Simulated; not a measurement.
# Thermal expansion of CaO

Lime (CaO), cubic, space group Fm3̄m (No. 225); a = 4.708 Å. Computed with LDA phonons in the quasi-harmonic approximation.

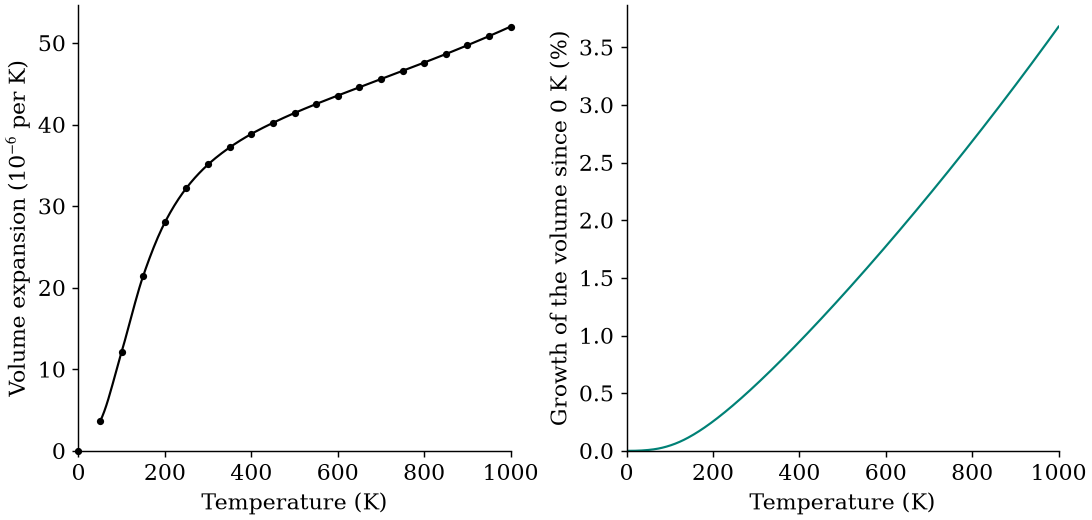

At 300 K the volume grows by 35.1 × 10⁻⁶ per kelvin, which is 11.7 × 10⁻⁶ for a length. From 0 to 1000 K the volume grows by 3.68 % in all. The quasi-harmonic approximation behind this lets the phonons depend on the volume and on nothing else, which fails near melting.

Wall times in the study that this comes from, which may hold more runs than are used here (unnamed code, LDA, CaO, 2 atoms), all on 4 threads of Arm Neoverse V1, shared host:

| run | k-mesh | cutoff | q-mesh | runs | wall time |
| --- | --- | --- | --- | --- | --- |
| SCF | 6×6×6 | 420 eV | – | 1 | 0.84 s |
| cell relaxation | 8×8×8 | 420 eV | – | 2 | 0.92 to 2.1 s each |
| DFPT phonons and thermal expansion | 8×8×8 | 487.2 eV | 2×2×2 | 1 | 49 s |
